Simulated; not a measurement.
**CH4ClFO2Sn: single points with varied inputs**

Aim: run CH4ClFO2Sn under a spread of inputs, and see what each costs and gives.

Program: an electronic-structure code, Gaussian basis. Level of theory: the settings change from run to run. These are calculated values, not measurements.

## Step 1: The geometry

An earlier PBE0-D4 in a triple-zeta def2 set relaxation fixed the geometry. Sn takes a core potential in def2 sets; no spin-orbit term is included.

SMILES `C[O][Sn]([OH])([F])[Cl]`, 10 atoms, charge 0, spin multiplicity 1.

Atoms are counted from 1 here; the program's logs count them from 0.

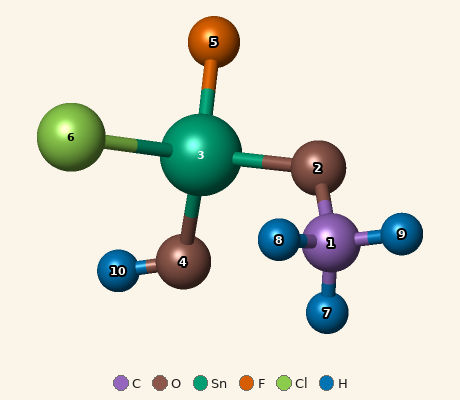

The structure; carbon purple, oxygen brown, tin teal, fluorine orange, chlorine green, hydrogen blue; atoms are numbered from 1 in the order of the file.

## Step 2: r2SCANh/def2-TZVPD

Options: high accuracy.

File in.yaml:

```yaml
crystal:
  periodic: [false, false, false]
  atoms:
    - {symbol: C, position_ang: [-1.618382, -0.600790, 0.416980]}
    - {symbol: O, position_ang: [-0.385292, -0.364938, 1.076182]}
    - {symbol: Sn, position_ang: [1.072404, 0.486143, 0.153670]}
    - {symbol: O, position_ang: [1.709744, -0.649762, -1.275573]}
    - {symbol: F, position_ang: [2.435850, 0.697275, 1.451457]}
    - {symbol: Cl, position_ang: [0.541741, 2.573861, -0.652179]}
    - {symbol: H, position_ang: [-1.506058, -1.283355, -0.432016]}
    - {symbol: H, position_ang: [-2.083575, 0.327844, 0.068037]}
    - {symbol: H, position_ang: [-2.285265, -1.064075, 1.146684]}
    - {symbol: H, position_ang: [2.202031, -0.173301, -1.950542]}
basis:
  gaussian: {orbitals: def2-TZVPD}
hamiltonian: {xc: {name: r2SCANh}}
accuracy: high
output: {forces: true}
```

On the command line:

```sh
$ dft run in.yaml --threads 2 --pin off --events-out ev --progress --plain --max-ram 20480MiB --backend cuda --devices 0, --max-vram 18GiB
```

What it wrote (excerpt; [...] marks lines left out):

```text
Functional definition: r2SCANh
  name "r2SCANh"
  cite "Bursch, Neugebauer, Ehlert & Grimme, J. Chem. Phys. 156, 134105 (2022) doi:10.1063/5.0086040"
  cite "Furness, Kaplan, Ning, Perdew & Sun, J. Phys. Chem. Lett. 11, 8208 (2020) doi:10.1021/acs.jpclett.0c02405"
  cite "Furness, Kaplan, Ning, Perdew & Sun, J. Phys. Chem. Lett. 11, 9248 (2020) doi:10.1021/acs.jpclett.0c03077"
  parent r2scan
[...]
4912 factors; integrals over basis functions are off by at most 2.5e-8 eV
[...]
mean field -26270.81387779 eV, -965.4346030114 hartree, gradient 5.9e-8 eV, S^2 0.000000; 0 other end points of the search recorded, 0 dependent functions left out
[...]
reference -26270.81387942 eV, -965.4346030716 hartree; 37, 37 occupied and 258, 258 virtual orbitals, 4912 factors
Total energy: -26270.81387942 eV, -965.4346030716 hartree
Atom 0 at    -1.618382    -0.600790     0.416980 Å, force    -0.197340    -0.033810    -0.115848 eV/Å
Atom 1 at    -0.385292    -0.364938     1.076182 Å, force     0.142496     0.005115     0.102282 eV/Å
Atom 2 at     1.072404     0.486143     0.153670 Å, force    -0.006956     0.024521     0.006320 eV/Å
Atom 3 at     1.709744    -0.649762    -1.275573 Å, force    -0.003271    -0.045035     0.003183 eV/Å
Atom 4 at     2.435850     0.697275     1.451457 Å, force    -0.022640    -0.008394    -0.011502 eV/Å
Atom 5 at     0.541741     2.573861    -0.652179 Å, force    -0.001838     0.025967    -0.002722 eV/Å
Atom 6 at    -1.506058    -1.283355    -0.432016 Å, force     0.004196     0.033869     0.043942 eV/Å
Atom 7 at    -2.083575     0.327844     0.068037 Å, force     0.032078    -0.041714     0.022313 eV/Å
Atom 8 at    -2.285265    -1.064075     1.146684 Å, force     0.042885     0.025857    -0.035495 eV/Å
Atom 9 at     2.202031    -0.173301    -1.950542 Å, force     0.010390     0.013624    -0.012474 eV/Å
Dipole moment:    -0.308177    -0.036542    -0.433247 e Å
```

Run time: 11 s. Hardware: 1 × H100 (card shared with other runs) with 2 threads of AMD EPYC 7R13, shared host; peak host memory 1.4 GiB.

Largest force 0.231 eV/Å, dipole 2.56 D.

## Step 3: BLYP/def2-SVPD

This run has multiplicity 3, restricted open-shell orbitals, the search for lower states set to off.

Edit in.yaml of step 2 so:

```diff
@@ -14,5 +14,6 @@
 basis:
-  gaussian: {orbitals: def2-TZVPD}
-hamiltonian: {xc: {name: r2SCANh}}
-accuracy: high
+  gaussian: {orbitals: def2-SVPD}
+magnetization: {spin_polarized: false, initial_magnetization: 2}
+hamiltonian: {xc: {name: BLYP}}
+scf: {lower_state_search: off}
 output: {forces: true}
```

On the command line:

```sh
$ dft run in.yaml --threads 2 --pin off --events-out ev --progress --plain --max-ram 20480MiB --backend cpu
```

What it wrote (excerpt; [...] marks lines left out):

```text
Functional definition: BLYP
  name "BLYP"
  cite "Becke, Phys. Rev. A 38, 3098 (1988) doi:10.1103/PhysRevA.38.3098"
  cite "Lee, Yang & Parr, Phys. Rev. B 37, 785 (1988) doi:10.1103/PhysRevB.37.785"
[...]
1609 factors; their error is unknown
[...]
mean field -26252.93496790 eV, -964.7775651917 hartree, gradient 1.8e-6 eV, S^2 2.000000; 0 other end points of the search recorded, 0 dependent functions left out
[...]
reference -26252.93537061 eV, -964.7775799910 hartree; 38, 36 occupied and 142, 144 virtual orbitals, 1609 factors
Total energy: -26252.93537061 eV, -964.7775799910 hartree
Atom 0 at    -1.618382    -0.600790     0.416980 Å, force    -0.219814    -0.256238     1.254914 eV/Å
Atom 1 at    -0.385292    -0.364938     1.076182 Å, force    -3.905670    -2.387289     2.071209 eV/Å
Atom 2 at     1.072404     0.486143     0.153670 Å, force     1.378559     1.398791    -0.206990 eV/Å
Atom 3 at     1.709744    -0.649762    -1.275573 Å, force     0.840049    -2.918415    -2.288419 eV/Å
Atom 4 at     2.435850     0.697275     1.451457 Å, force     2.322521     0.231678     2.288832 eV/Å
Atom 5 at     0.541741     2.573861    -0.652179 Å, force    -0.864078     3.532053    -1.426773 eV/Å
Atom 6 at    -1.506058    -1.283355    -0.432016 Å, force     0.218197    -0.256406    -0.600433 eV/Å
Atom 7 at    -2.083575     0.327844     0.068037 Å, force    -0.031675     0.535905    -0.390220 eV/Å
Atom 8 at    -2.285265    -1.064075     1.146684 Å, force    -0.360157    -0.268743     0.212331 eV/Å
Atom 9 at     2.202031    -0.173301    -1.950542 Å, force     0.622067     0.388663    -0.914452 eV/Å
Dipole moment:    -0.787021    -0.337380    -0.379314 e Å
Checks for a lower state left out: stability, starts, cluster_reference, orbital_swaps, neighbouring_geometries, increment
```

It took 7 s on 2 threads of AMD EPYC 7R13, shared host.

Largest force 5.024 eV/Å, dipole 4.50 D.

## Step 4: SVWN5/STO-3G

This run has atoms shaken by 0.15 Å.

File in.yaml:

```yaml
crystal:
  periodic: [false, false, false]
  atoms:
    - {symbol: C, position_ang: [-1.617763, -0.686900, 0.469919]}
    - {symbol: O, position_ang: [-0.236729, -0.388885, 1.212624]}
    - {symbol: Sn, position_ang: [0.910361, 0.384825, 0.159317]}
    - {symbol: O, position_ang: [1.557044, -0.680125, -1.195963]}
    - {symbol: F, position_ang: [2.389498, 0.593986, 1.332885]}
    - {symbol: Cl, position_ang: [0.454126, 2.499560, -0.468756]}
    - {symbol: H, position_ang: [-1.816494, -1.279091, -0.410102]}
    - {symbol: H, position_ang: [-2.193930, 0.306258, -0.000704]}
    - {symbol: H, position_ang: [-2.293069, -1.157347, 0.890798]}
    - {symbol: H, position_ang: [2.363115, -0.093096, -2.150678]}
basis:
  gaussian: {orbitals: STO-3G}
hamiltonian: {xc: {name: SVWN5}}
output: {forces: true}
```

Launched as before.

What it wrote (excerpt; [...] marks lines left out):

```text
Functional definition: SVWN5
  name "SVWN5"
  cite "Dirac, Proc. Camb. Phil. Soc. 26, 376 (1930) doi:10.1017/S0305004100016108"
  cite "Slater, Phys. Rev. 81, 385 (1951) doi:10.1103/PhysRev.81.385"
  cite "Vosko, Wilk & Nusair, Can. J. Phys. 58, 1200 (1980) doi:10.1139/p80-159"
[...]
811 factors; integrals over basis functions are off by at most 4.8e-5 eV
[...]
mean field -182256.84273397 eV, -6697.8154323484 hartree, gradient 5.6e-5 eV, S^2 0.000000; 0 other end points of the search recorded, 0 dependent functions left out
[...]
reference -182256.84275605 eV, -6697.8154331598 hartree; 51, 51 occupied and 9, 9 virtual orbitals, 811 factors
Total energy: -182256.84275605 eV, -6697.8154331598 hartree
Atom 0 at    -1.617763    -0.686900     0.469919 Å, force     6.884793     9.412883    -5.810121 eV/Å
Atom 1 at    -0.236729    -0.388885     1.212624 Å, force    -8.007158    -3.958595     1.014185 eV/Å
Atom 2 at     0.910361     0.384825     0.159317 Å, force     4.386506     2.976560    -1.603409 eV/Å
Atom 3 at     1.557044    -0.680125    -1.195963 Å, force     4.282900     0.606623    -6.279783 eV/Å
Atom 4 at     2.389498     0.593986     1.332885 Å, force     0.000294    -0.001831     0.186596 eV/Å
Atom 5 at     0.454126     2.499560    -0.468756 Å, force    -0.464792     1.446429    -0.481926 eV/Å
Atom 6 at    -1.816494    -1.279091    -0.410102 Å, force     2.722987    -1.124783    -2.257312 eV/Å
Atom 7 at    -2.193930     0.306258    -0.000704 Å, force     1.993613    -2.095878     2.195093 eV/Å
Atom 8 at    -2.293069    -1.157347     0.890798 Å, force    -7.900619    -4.968579     8.309677 eV/Å
Atom 9 at     2.363115    -0.093096    -2.150678 Å, force    -3.898523    -2.292829     4.727000 eV/Å
Dipole moment:    -0.145834    -0.492641    -0.233450 e Å
```

Wall time 1.2 s (2 threads of AMD EPYC 7R13, shared host).

Largest force 13.029 eV/Å, dipole 2.71 D.

## Step 5: BHLYP/def2-mTZVP

Set apart from the defaults: a grid of angular degree 11, D3(BJ) dispersion.

File in.yaml:

```yaml
crystal:
  periodic: [false, false, false]
  atoms:
    - {symbol: C, position_ang: [-1.618382, -0.600790, 0.416980]}
    - {symbol: O, position_ang: [-0.385292, -0.364938, 1.076182]}
    - {symbol: Sn, position_ang: [1.072404, 0.486143, 0.153670]}
    - {symbol: O, position_ang: [1.709744, -0.649762, -1.275573]}
    - {symbol: F, position_ang: [2.435850, 0.697275, 1.451457]}
    - {symbol: Cl, position_ang: [0.541741, 2.573861, -0.652179]}
    - {symbol: H, position_ang: [-1.506058, -1.283355, -0.432016]}
    - {symbol: H, position_ang: [-2.083575, 0.327844, 0.068037]}
    - {symbol: H, position_ang: [-2.285265, -1.064075, 1.146684]}
    - {symbol: H, position_ang: [2.202031, -0.173301, -1.950542]}
basis:
  gaussian: {orbitals: def2-mTZVP, final_grid: {core_spheres: 5, valence_spheres: 4, degree: 11}}
hamiltonian: {xc: {name: BHLYP}, dispersion: d3bj}
output: {forces: true}
```

The command is unchanged.

What it wrote (excerpt; [...] marks lines left out):

```text
Functional definition: BHLYP
  name "BHLYP"
  cite "Becke, J. Chem. Phys. 98, 1372 (1993) doi:10.1063/1.464304"
  cite "Becke, Phys. Rev. A 38, 3098 (1988) doi:10.1103/PhysRevA.38.3098"
  cite "Lee, Yang & Parr, Phys. Rev. B 37, 785 (1988) doi:10.1103/PhysRevB.37.785"
[...]
1506 factors; integrals over basis functions are off by at most 1.0e-3 eV
[...]
mean field -26267.25894542 eV, -965.3039616567 hartree, gradient 3.2e-5 eV, S^2 0.000000; 0 other end points of the search recorded, 0 dependent functions left out
[...]
reference -26267.25912199 eV, -965.3039681454 hartree; 37, 37 occupied and 119, 119 virtual orbitals, 1506 factors
Total energy: -26267.60179120 eV, -965.3165610067 hartree
Atom 0 at    -1.618382    -0.600790     0.416980 Å, force    -0.343593    -0.169127    -0.076901 eV/Å
Atom 1 at    -0.385292    -0.364938     1.076182 Å, force    -0.127512     0.057631    -0.278454 eV/Å
Atom 2 at     1.072404     0.486143     0.153670 Å, force     0.134445    -0.336965    -0.018282 eV/Å
Atom 3 at     1.709744    -0.649762    -1.275573 Å, force     0.062312     0.326464     0.042594 eV/Å
Atom 4 at     2.435850     0.697275     1.451457 Å, force     0.143192     0.052503     0.048951 eV/Å
Atom 5 at     0.541741     2.573861    -0.652179 Å, force    -0.143745     0.157931     0.017122 eV/Å
Atom 6 at    -1.506058    -1.283355    -0.432016 Å, force    -0.007427     0.241732     0.287631 eV/Å
Atom 7 at    -2.083575     0.327844     0.068037 Å, force     0.208983    -0.267161     0.099613 eV/Å
Atom 8 at    -2.285265    -1.064075     1.146684 Å, force     0.190371     0.180988    -0.205639 eV/Å
Atom 9 at     2.202031    -0.173301    -1.950542 Å, force    -0.117025    -0.243997     0.083366 eV/Å
Dipole moment:    -0.334979    -0.021820    -0.485396 e Å
```

Run time: 3.5 s. Hardware: 2 threads of AMD EPYC 7R13, shared host.

Largest force 0.391 eV/Å, dipole 2.83 D.

(Continued in part 2 of 2.)
